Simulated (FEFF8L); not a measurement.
# Fine structure above the Ni K edge of AlNi

AlNi (space group Pm3̄m, No. 221), with a = 2.881 Å. The EXAFS of the Ni atoms was computed with FEFF from the structure: scattering paths within 5.2 Å, amplitude factor 1. Left: the oscillations, weighted by k². Right: the size of their Fourier transform over k from 3 to 14.5 1/Å. Ticks at the foot mark the neighbours' distances.

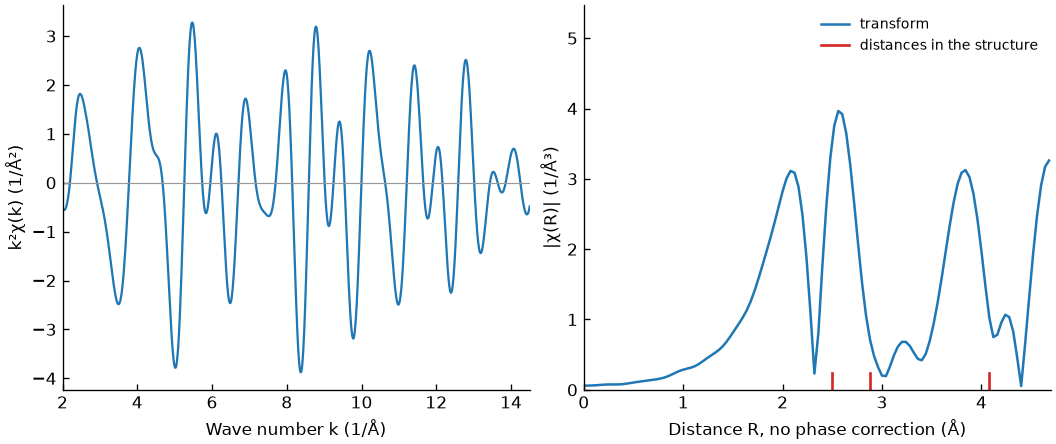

The nearest neighbours are eight Al at 2.50 Å, six Ni at 2.88 Å and 12 Ni at 4.07 Å. The transform's peaks needn't stand at these distances: no phase correction is made, shells interfere, scattering over several neighbours adds peaks of its own, and a heavy neighbour alone can give two peaks. The highest peak lies at 2.57 Å. Thermal motion is put in for 10 K by a Debye model, whose Debye temperature of 420 K is assumed. As all pairs share one Debye temperature, stiff bonds come out too soft and soft ones too stiff.

Measured cost of this study's runs, whether or not they are used above (FEFF8L, AlNi, core hole full), all on 1 thread of Arm Neoverse N1, shared host:

| run | wall time |
| --- | --- |
| EXAFS paths | 9 s |
| EXAFS from stored paths | 0.07 s |

Each time is that of one step. Some steps read the files of earlier runs, which need not all be listed here.
